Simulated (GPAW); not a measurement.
# Cost against accuracy in the optics of CdI2

How far do the settings move the optical read-outs of CdI2? The cell comes from an older database entry, whose edges can differ from later determinations, mostly by under a per cent.

Calculated with GPAW 26.7.0; DFT, PBE, plane-wave PAW (GPAW data sets), scalar-relativistic, RPA, optical limit.

## Step 1: Starting point

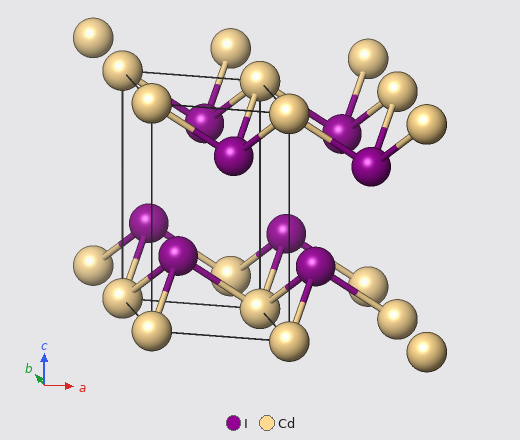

The cell as given, slightly off an axis (iodine purple, cadmium orange). 2×2×1 cells are drawn. Bonds to atoms that aren't drawn are left out. Some periodic images of atoms are drawn too.

Coordinates:

```cif
data_structure
_symmetry_space_group_name_H-M 'P 1'
_symmetry_Int_Tables_number 1
_cell_length_a 4.2440
_cell_length_b 4.2440
_cell_length_c 6.8590
_cell_angle_alpha 90.000
_cell_angle_beta 90.000
_cell_angle_gamma 120.000
_cell_volume 106.99
loop_
_atom_site_label
_atom_site_type_symbol
_atom_site_fract_x
_atom_site_fract_y
_atom_site_fract_z
_atom_site_occupancy
I1 I 0.66667 0.33333 0.75080 1
I2 I 0.33333 0.66667 0.24920 1
Cd3 Cd 0.00000 0.00000 0.00000 1
```

## Step 2: Bands for the response

The response needs many more empty bands than the density does.

This step: DFT, PBE, plane-wave PAW (GPAW data sets), scalar-relativistic, bands at fixed density (GPAW 26.7.0).

Contents of nscf.py:

```python
from ase.dft.bandgap import bandgap
from gpaw import GPAW, FermiDirac

calc = GPAW('gs.gpw').fixed_density(kpts={'size': (9, 9, 5), 'gamma': True}, nbands=95, convergence={'bands': 89},
                                    occupations=FermiDirac(0.001), txt='nscf.txt')
print('gap (eV)', bandgap(calc, output=None)[0])
print('direct gap (eV)', bandgap(calc, direct=True, output=None)[0])
print('top band over the Fermi level (eV)', min(calc.get_eigenvalues(kpt=k)[88] for k in range(len(calc.get_ibz_k_points()))) - calc.get_fermi_level())
calc.write('full.gpw', mode='all')
```

Launch:

```bash
OMP_NUM_THREADS=1 python nscf.py
```

Numbers of over 12 decimals in the logs are rounded to 6 here.

The log of the run:

```text
Diagonalizing LCAO Hamiltonian
Converting LCAO to pw mode
convergence criteria:
- Maximum integral of absolute [eigenst]ate change: 4e-08 eV^2 / valence electron
maximum number of iterations: 150

SCF iterations
|iter     |      energy | eigst |  dens |
|iter:   1||             | +4.00 |       |
|iter:   2||             | +2.81 |       |
|iter:   3||             | +1.84 |       |
[...]
|iter:  21||             | -7.13 |       |
|iter:  22||             | -7.36 |       |
|iter:  23||             | -7.54c|       |
SCF steps: 23
  __  _  _
 | _ |_)|_||  |
 |__||  | ||/\| - 26.7.0

Versions:
  Python: 3.12.14
  ASE:    3.29.0
  Numpy:  2.5.5
  Scipy:  1.18.1
  Libxc:  7.0.0

Input parameters:
  mode=PW(ecut=500.0),
  convergence={'bands': 89},
  gpts=array([24, 24, 36]),
  kpts=MonkhorstPack(size=(9, 9, 5), gamma=True),
  maxiter=150,
  nbands=95,
  occupations=Occupations(name='fermi-dirac', width=0.001, fixmagmom=False),
  parallel={},
  xc=XC(name='PBE')

--- standard output ---
gap (eV) 2.364864
direct gap (eV) 2.637856
top band over the Fermi level (eV) 39.491183
```

Run time: 8.8 min. Hardware: 1 thread of Arm Neoverse V1, shared host; peak memory 0.4 GiB.

Numbers from this step:

| Item | Value |
| --- | --- |
| gap on the k-mesh | 2.365 eV |
| direct gap on the mesh | 2.638 eV |

## Step 3: Dielectric function, RPA

Transitions between filled and empty bands, summed over the zone, give the optical response, so mesh, band count and broadening shape it.

The induced potential is part of this response.

This step: DFT, PBE, plane-wave PAW (GPAW data sets), scalar-relativistic, RPA, optical limit (GPAW 26.7.0).

Contents of df.py:

```python
from gpaw.response.df import DielectricFunction

df = DielectricFunction('full.gpw', frequencies={'type': 'nonlinear', 'domega0': 0.03, 'omega2': 8},
                        ecut=50,
                        eta=0.15,
                        nbands=89,
                        txt='df.txt')
for direction in ['x', 'z']:
    df.get_dielectric_function(xc='RPA', direction=direction, filename=f'df_{direction}.csv')
```

Launch:

```bash
OMP_NUM_THREADS=1 python df.py
```

The log of the run:

```text
Using integrator: PointIntegrator
NonLinearFrequencyDescriptor(from 0.000 to 56.600 eV, 481 points)
Nonperiodic BCs:  [False False False]
Using integrator: PointIntegrator
NonLinearFrequencyDescriptor(from 0.000 to 56.600 eV, 481 points)
Nonperiodic BCs:  [False False False]

Calculating chi0 body with:
    Ground state adapter containing:
    Number of spins: 1
    Number of kpoints: 405
    Number of irreducible kpoints: 50
    Number of completely occupied states: 13
    Number of partially occupied states: 13

    Linear response parametrization:
    q_c: [0.0, 0.0, 0.0]
[...]
Calculating chi0 optical extensions with:
    Ground state adapter containing:
    Number of spins: 1
    Number of kpoints: 405
    Number of irreducible kpoints: 50
    Number of completely occupied states: 13
    Number of partially occupied states: 13

    Linear response parametrization:
    Number of frequency points: 481
    Planewave cutoff: 50.0
    Number of bands: 89
    Number of planewaves: 97
    Broadening (eta): 0.15
Integrating chi0 head and wings.

Symmetries of q_c:
    Direct symmetries (Uq -> q): 12
    Indirect symmetries (TUq -> q): 0
In total 12 allowed symmetries.

50 groups of equivalent kpoints. 87.654321% reduction.

Integral kind: spectral function wings
```

The job ended after 54 s (1 thread; peak memory 0.47 GiB).

Numbers from this step:

```
electronic dielectric constant ε∞, mean over x, y and z (by symmetry where fewer were run) : 4.902
main peak of Im epsilon, first axis                                                        : 5.871 eV
```

The Im ε has structure finer than the step of the table below, so its rows give means over 1 eV, whole bins alone (the curve runs from 0 to 14.0 eV). Peaks (eV: height): E ∥ x 4.6: 6.17, 5.9: 8.07; E ∥ z 3.5: 3.11, 6.0: 6.13, 8.7: 4.94.

Values under the direct gap are tails of Lorentzian lines. Im ε against photon energy; means over each step:

```tsv
photon energy (eV)	E ∥ x	E ∥ z
1	0.0551	0.0424
2	0.193	0.182
3	1.63	2.08
4	5.32	1.99
5	5.88	1.86
6	6.33	5.20
7	4.40	4.71
8	3.75	4.02
9	2.54	4.26
10	2.07	2.94
11	1.53	1.82
12	1.19	1.20
13	1.05	1.02
```

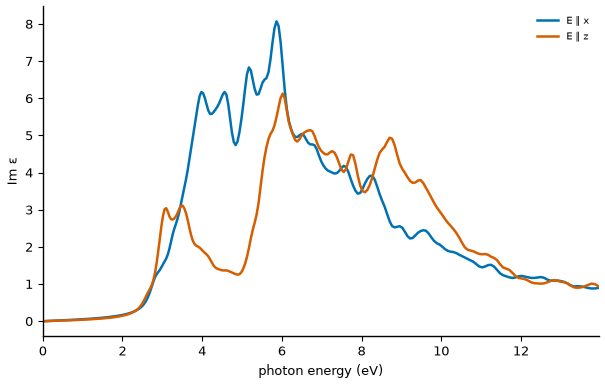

Im ε against photon energy.

## Step 4: Scissors of 0.4 eV

A scissors shift moves all empty bands up rigidly, as a cheap stand-in for the quasiparticle correction.

df.py: that of step 3 with these lines changed.

```diff
@@ -6,2 +6,3 @@
                         nbands=89,
+                        eshift=0.4,
                         txt='df.txt')
```

Launch:

```bash
OMP_NUM_THREADS=1 python df.py
```

The log of the run:

```text
Using integrator: PointIntegrator
NonLinearFrequencyDescriptor(from 0.000 to 56.600 eV, 481 points)
Nonperiodic BCs:  [False False False]
Using integrator: PointIntegrator
NonLinearFrequencyDescriptor(from 0.000 to 56.600 eV, 481 points)
Nonperiodic BCs:  [False False False]

Calculating chi0 body with:
    Ground state adapter containing:
    Number of spins: 1
    Number of kpoints: 405
    Number of irreducible kpoints: 50
    Number of completely occupied states: 13
    Number of partially occupied states: 13

    Linear response parametrization:
    q_c: [0.0, 0.0, 0.0]
[...]
Calculating chi0 optical extensions with:
    Ground state adapter containing:
    Number of spins: 1
    Number of kpoints: 405
    Number of irreducible kpoints: 50
    Number of completely occupied states: 13
    Number of partially occupied states: 13

    Linear response parametrization:
    Number of frequency points: 481
    Planewave cutoff: 50.0
    Number of bands: 89
    Number of planewaves: 97
    Broadening (eta): 0.15
Integrating chi0 head and wings.

Symmetries of q_c:
    Direct symmetries (Uq -> q): 12
    Indirect symmetries (TUq -> q): 0
In total 12 allowed symmetries.

50 groups of equivalent kpoints. 87.654321% reduction.

Integral kind: spectral function wings
```

Run time: 53 s. Hardware: 1 thread; peak memory 0.47 GiB.

Read-outs, printed or worked out from the files:

- electronic dielectric constant ε∞, mean over x, y and z (by symmetry where fewer were run): 4.660
- main peak of Im epsilon, first axis: 6.270 eV

The Im ε, E ∥ x has structure finer than the step of the table below, so its rows give means over 1 eV, whole bins alone (the curve runs from 0 to 14.0 eV). Peaks (eV: height): base run 4.6: 6.17, 5.9: 8.07; scissors of 0.4 eV 5.0: 6.19, 6.3: 8.09.

The runs together, line E ∥ x. Im ε, E ∥ x against photon energy; means over each step:

```tsv
photon energy (eV)	base run	scissors of 0.4 eV
1	0.0551	0.0412
2	0.193	0.119
3	1.63	0.756
4	5.32	4.02
5	5.88	5.62
6	6.33	6.85
7	4.40	4.87
8	3.75	3.89
9	2.54	3.12
10	2.07	2.26
11	1.53	1.71
12	1.19	1.31
13	1.05	1.14
```

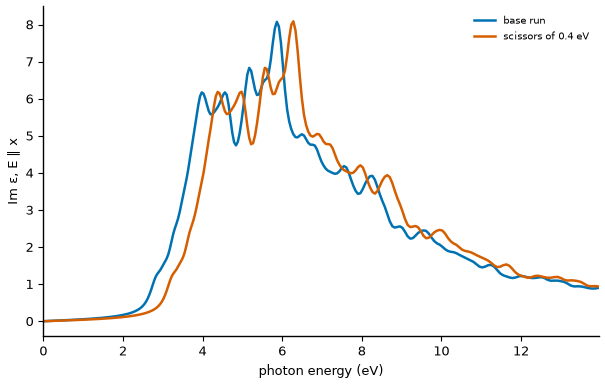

Im ε, E ∥ x against photon energy.

ε∞ goes from 4.90 to 4.66 and the main peak goes from 5.87 to 6.27 eV, at about the same cost with the bands' step included (this step alone took 53 s, against 54 s).

## Step 5: Scissors of 0.8 eV

df.py: that of step 4 with these lines changed.

```diff
@@ -6,3 +6,3 @@
                         nbands=89,
-                        eshift=0.4,
+                        eshift=0.8,
                         txt='df.txt')
```

Launch:

```bash
OMP_NUM_THREADS=1 python df.py
```

The log of the run:

```text
Using integrator: PointIntegrator
NonLinearFrequencyDescriptor(from 0.000 to 56.600 eV, 481 points)
Nonperiodic BCs:  [False False False]
Using integrator: PointIntegrator
NonLinearFrequencyDescriptor(from 0.000 to 56.600 eV, 481 points)
Nonperiodic BCs:  [False False False]

Calculating chi0 body with:
    Ground state adapter containing:
    Number of spins: 1
    Number of kpoints: 405
    Number of irreducible kpoints: 50
    Number of completely occupied states: 13
    Number of partially occupied states: 13

    Linear response parametrization:
    q_c: [0.0, 0.0, 0.0]
[...]
Calculating chi0 optical extensions with:
    Ground state adapter containing:
    Number of spins: 1
    Number of kpoints: 405
    Number of irreducible kpoints: 50
    Number of completely occupied states: 13
    Number of partially occupied states: 13

    Linear response parametrization:
    Number of frequency points: 481
    Planewave cutoff: 50.0
    Number of bands: 89
    Number of planewaves: 97
    Broadening (eta): 0.15
Integrating chi0 head and wings.

Symmetries of q_c:
    Direct symmetries (Uq -> q): 12
    Indirect symmetries (TUq -> q): 0
In total 12 allowed symmetries.

50 groups of equivalent kpoints. 87.654321% reduction.

Integral kind: spectral function wings
```

Run time: 53 s. Hardware: 1 thread; peak memory 0.47 GiB.

Read-outs, printed or worked out from the files:

```
electronic dielectric constant ε∞, mean over x, y and z (by symmetry where fewer were run) : 4.451
main peak of Im epsilon, first axis                                                        : 6.671 eV
```

The Im ε, E ∥ x has structure finer than the step of the table below, so its rows give means over 1 eV, whole bins alone (the curve runs from 0 to 14.0 eV). Peaks (eV: height): base run 4.6: 6.17, 5.9: 8.07; scissors of 0.8 eV 5.4: 6.20, 6.7: 8.11.

The runs together, line E ∥ x. The Im ε, E ∥ x by photon energy; means over each step:

```tsv
photon energy (eV)	base run	scissors of 0.8 eV
1	0.0551	0.0319
2	0.193	0.0839
3	1.63	0.299
4	5.32	2.30
5	5.88	5.76
6	6.33	6.03
7	4.40	6.03
8	3.75	4.27
9	2.54	3.56
10	2.07	2.45
11	1.53	1.95
12	1.19	1.45
13	1.05	1.19
```

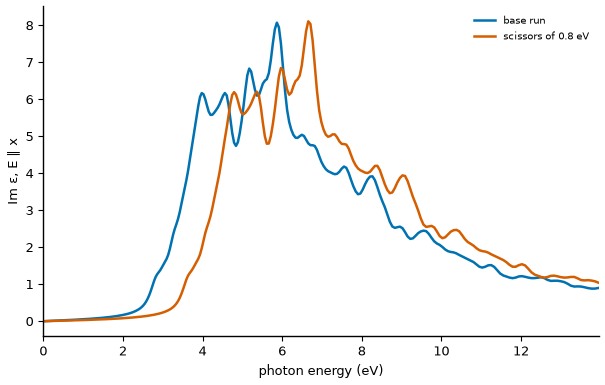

Im ε, E ∥ x against photon energy.

ε∞ goes from 4.90 to 4.45 and the main peak goes from 5.87 to 6.67 eV, at about the same cost with the bands' step included (this step alone took 53 s, against 54 s).

## Step 6: Scissors of 1.2 eV

df.py: that of step 5 with these lines changed.

```diff
@@ -6,3 +6,3 @@
                         nbands=89,
-                        eshift=0.8,
+                        eshift=1.2,
                         txt='df.txt')
```

Launch:

```bash
OMP_NUM_THREADS=1 python df.py
```

The log of the run:

```text
Using integrator: PointIntegrator
NonLinearFrequencyDescriptor(from 0.000 to 56.600 eV, 481 points)
Nonperiodic BCs:  [False False False]
Using integrator: PointIntegrator
NonLinearFrequencyDescriptor(from 0.000 to 56.600 eV, 481 points)
Nonperiodic BCs:  [False False False]

Calculating chi0 body with:
    Ground state adapter containing:
    Number of spins: 1
    Number of kpoints: 405
    Number of irreducible kpoints: 50
    Number of completely occupied states: 13
    Number of partially occupied states: 13

    Linear response parametrization:
    q_c: [0.0, 0.0, 0.0]
[...]
Calculating chi0 optical extensions with:
    Ground state adapter containing:
    Number of spins: 1
    Number of kpoints: 405
    Number of irreducible kpoints: 50
    Number of completely occupied states: 13
    Number of partially occupied states: 13

    Linear response parametrization:
    Number of frequency points: 481
    Planewave cutoff: 50.0
    Number of bands: 89
    Number of planewaves: 97
    Broadening (eta): 0.15
Integrating chi0 head and wings.

Symmetries of q_c:
    Direct symmetries (Uq -> q): 12
    Indirect symmetries (TUq -> q): 0
In total 12 allowed symmetries.

50 groups of equivalent kpoints. 87.654321% reduction.

Integral kind: spectral function wings
```

It took 53 s on 1 thread; peak memory 0.47 GiB.

This step gave:

| Item | Value |
| --- | --- |
| electronic dielectric constant ε∞, mean over x, y and z (by symmetry where fewer were run) | 4.268 |
| main peak of Im epsilon, first axis | 7.071 eV |

The Im ε, E ∥ x has structure finer than the step of the table below, so its rows give means over 1 eV, whole bins alone (the curve runs from 0 to 14.0 eV). Peaks (eV: height): base run 4.6: 6.17, 5.9: 8.07; scissors of 1.2 eV 5.8: 6.21, 7.1: 8.09.

The runs together, line E ∥ x. Table of Im ε, E ∥ x by photon energy; means over each step:

```tsv
photon energy (eV)	base run	scissors of 1.2 eV
1	0.0551	0.0254
2	0.193	0.0631
3	1.63	0.158
4	5.32	1.13
5	5.88	4.75
6	6.33	5.85
7	4.40	6.63
8	3.75	4.63
9	2.54	3.88
10	2.07	2.83
11	1.53	2.21
12	1.19	1.65
13	1.05	1.26
```

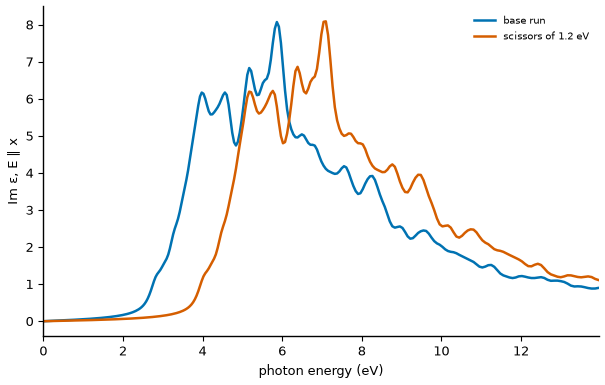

Im ε, E ∥ x, plotted against photon energy.

ε∞ goes from 4.90 to 4.27 and the main peak goes from 5.87 to 7.07 eV, at about the same cost with the bands' step included (this step alone took 53 s, against 54 s).

## Step 7: Scissors of 1.6 eV

The gap is opened by hand; the transitions move up and the static response falls.

df.py: that of step 6 with these lines changed.

```diff
@@ -6,3 +6,3 @@
                         nbands=89,
-                        eshift=1.2,
+                        eshift=1.6,
                         txt='df.txt')
```

Launch:

```bash
OMP_NUM_THREADS=1 python df.py
```

The log of the run:

```text
Using integrator: PointIntegrator
NonLinearFrequencyDescriptor(from 0.000 to 56.600 eV, 481 points)
Nonperiodic BCs:  [False False False]
Using integrator: PointIntegrator
NonLinearFrequencyDescriptor(from 0.000 to 56.600 eV, 481 points)
Nonperiodic BCs:  [False False False]

Calculating chi0 body with:
    Ground state adapter containing:
    Number of spins: 1
    Number of kpoints: 405
    Number of irreducible kpoints: 50
    Number of completely occupied states: 13
    Number of partially occupied states: 13

    Linear response parametrization:
    q_c: [0.0, 0.0, 0.0]
[...]
Calculating chi0 optical extensions with:
    Ground state adapter containing:
    Number of spins: 1
    Number of kpoints: 405
    Number of irreducible kpoints: 50
    Number of completely occupied states: 13
    Number of partially occupied states: 13

    Linear response parametrization:
    Number of frequency points: 481
    Planewave cutoff: 50.0
    Number of bands: 89
    Number of planewaves: 97
    Broadening (eta): 0.15
Integrating chi0 head and wings.

Symmetries of q_c:
    Direct symmetries (Uq -> q): 12
    Indirect symmetries (TUq -> q): 0
In total 12 allowed symmetries.

50 groups of equivalent kpoints. 87.654321% reduction.

Integral kind: spectral function wings
```

Wall time 53 s (1 thread); peak memory 0.47 GiB.

Numbers from this step:

| Quantity | Value |
| --- | --- |
| electronic dielectric constant ε∞, mean over x, y and z (by symmetry where fewer were run) | 4.105 |
| main peak of Im epsilon, first axis | 7.472 eV |

The Im ε, E ∥ x has structure finer than the step of the table below, so its rows give means over 1 eV, whole bins alone (the curve runs from 0 to 14.0 eV). Peaks (eV: height): base run 4.6: 6.17, 5.9: 8.07; scissors of 1.6 eV 6.2: 6.22, 7.5: 8.11.

The runs together, line E ∥ x. Table of Im ε, E ∥ x by photon energy; means over each step:

```tsv
photon energy (eV)	base run	scissors of 1.6 eV
1	0.0551	0.0207
2	0.193	0.0494
3	1.63	0.108
4	5.32	0.500
5	5.88	3.12
6	6.33	5.74
7	4.40	6.60
8	3.75	5.47
9	2.54	4.08
10	2.07	3.37
11	1.53	2.39
12	1.19	1.85
13	1.05	1.38
```

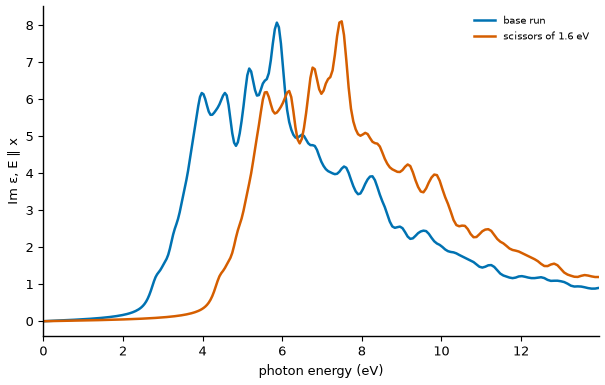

Im ε, E ∥ x, plotted against photon energy.

ε∞ goes from 4.90 to 4.11 and the main peak goes from 5.87 to 7.47 eV, at about the same cost with the bands' step included (this step alone took 53 s, against 54 s).

## Step 8: Scissors of 2 eV

df.py: that of step 7 with these lines changed.

```diff
@@ -6,3 +6,3 @@
                         nbands=89,
-                        eshift=1.6,
+                        eshift=2.0,
                         txt='df.txt')
```

Launch:

```bash
OMP_NUM_THREADS=1 python df.py
```

The log of the run:

```text
Using integrator: PointIntegrator
NonLinearFrequencyDescriptor(from 0.000 to 56.600 eV, 481 points)
Nonperiodic BCs:  [False False False]
Using integrator: PointIntegrator
NonLinearFrequencyDescriptor(from 0.000 to 56.600 eV, 481 points)
Nonperiodic BCs:  [False False False]

Calculating chi0 body with:
    Ground state adapter containing:
    Number of spins: 1
    Number of kpoints: 405
    Number of irreducible kpoints: 50
    Number of completely occupied states: 13
    Number of partially occupied states: 13

    Linear response parametrization:
    q_c: [0.0, 0.0, 0.0]
[...]
Calculating chi0 optical extensions with:
    Ground state adapter containing:
    Number of spins: 1
    Number of kpoints: 405
    Number of irreducible kpoints: 50
    Number of completely occupied states: 13
    Number of partially occupied states: 13

    Linear response parametrization:
    Number of frequency points: 481
    Planewave cutoff: 50.0
    Number of bands: 89
    Number of planewaves: 97
    Broadening (eta): 0.15
Integrating chi0 head and wings.

Symmetries of q_c:
    Direct symmetries (Uq -> q): 12
    Indirect symmetries (TUq -> q): 0
In total 12 allowed symmetries.

50 groups of equivalent kpoints. 87.654321% reduction.

Integral kind: spectral function wings
```

Elapsed: 53 s, on 1 thread; peak memory 0.47 GiB.

Read-outs, printed or worked out from the files:

```
electronic dielectric constant ε∞, mean over x, y and z (by symmetry where fewer were run) : 3.960
main peak of Im epsilon, first axis                                                        : 7.871 eV
```

The Im ε, E ∥ x has structure finer than the step of the table below, so its rows give means over 1 eV, whole bins alone (the curve runs from 0 to 14.0 eV). Peaks (eV: height): base run 4.6: 6.17, 5.9: 8.07; scissors of 2 eV 6.5: 6.22, 7.8: 8.12.

The runs together, line E ∥ x. Im ε, E ∥ x against photon energy; means over each step:

```tsv
photon energy (eV)	base run	scissors of 2 eV
1	0.0551	0.0171
2	0.193	0.0397
3	1.63	0.0805
4	5.32	0.212
5	5.88	1.65
6	6.33	5.36
7	4.40	5.94
8	3.75	6.41
9	2.54	4.46
10	2.07	3.81
11	1.53	2.59
12	1.19	2.12
13	1.05	1.58
```

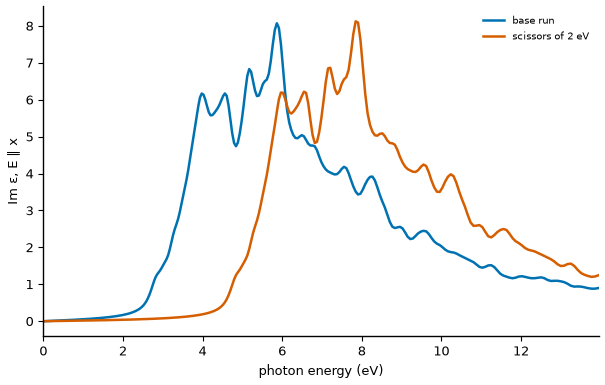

Im ε, E ∥ x against photon energy.

ε∞ goes from 4.90 to 3.96 and the main peak goes from 5.87 to 7.87 eV, at about the same cost with the bands' step included (this step alone took 53 s, against 54 s).

## Step 9: The ladder

Times include the step that made the bands; memory is that of the last step alone.

Times are for 1 thread of Arm Neoverse V1, shared host. The runs compared:

```tsv
no.	run	electronic dielectric constant ε∞, mean over x, y and z (by symmetry where fewer were run)	main peak of Im epsilon, first axis (eV)	time	memory (GiB)
1	dielectric function, RPA	4.902	5.871	9.7 min	0.47
2	scissors of 0.4 eV	4.660	6.270	9.7 min	0.47
3	scissors of 0.8 eV	4.451	6.671	9.7 min	0.47
4	scissors of 1.2 eV	4.268	7.071	9.7 min	0.47
5	scissors of 1.6 eV	4.105	7.472	9.7 min	0.47
6	scissors of 2 eV	3.960	7.871	9.7 min	0.47
```

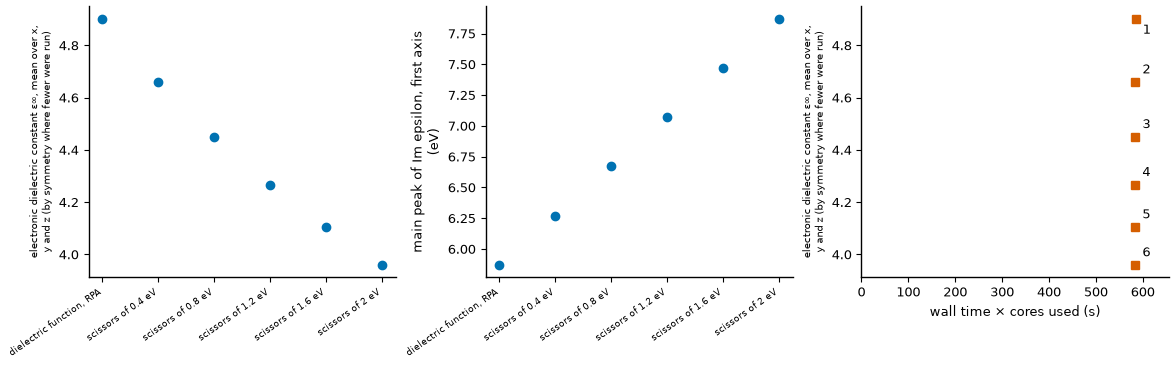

The series as plots; the last panel sets the first result against cost, with the runs numbered as in the table.

## Step 10: Results

* electronic dielectric constant ε∞, mean over x, y and z (by symmetry where fewer were run) (RPA): 4.90
* main peak of Im epsilon, first axis: 5.87 eV

ε∞ moves most in “scissors of 2 eV” (-19 %), “scissors of 1.6 eV” (-16 %) and “scissors of 1.2 eV” (-13 %). On the mesh the gap is 2.36 eV and the least direct gap 2.64 eV, so on this mesh the band edges lie at different points. Across the runs of step 9 the electronic dielectric constant ε∞, mean over x, y and z (by symmetry where fewer were run) runs from 3.96 (scissors of 2 eV) to 4.90 (dielectric function, RPA). Excitons and phonon-assisted transitions are missing; PBE gaps are as a rule too small, which pulls the onset down and ε∞ up. Spin-orbit coupling is left out although heavy atoms are present. The sum runs over mesh points, so small or evenly spaced maxima can still be ripples of the mesh. In this version of GPAW the matrix elements of the optical limit are incomplete, which can lower ε − 1 by up to a tenth where first-row anions or d states rule, and shift it by more in d metals.

[Machine, clock and banner lines and Python warnings are left out of the logs.]

[Logs are printed without paths, hosts, clocks, repeated set-up lines and the standing remarks that a program may print on its own settings, such as how far it seeks lower states.]

[Hosts, paths, dates, database ids (printed as entryN), source tags and the programs' standing remarks are cut or masked in the printed files.]
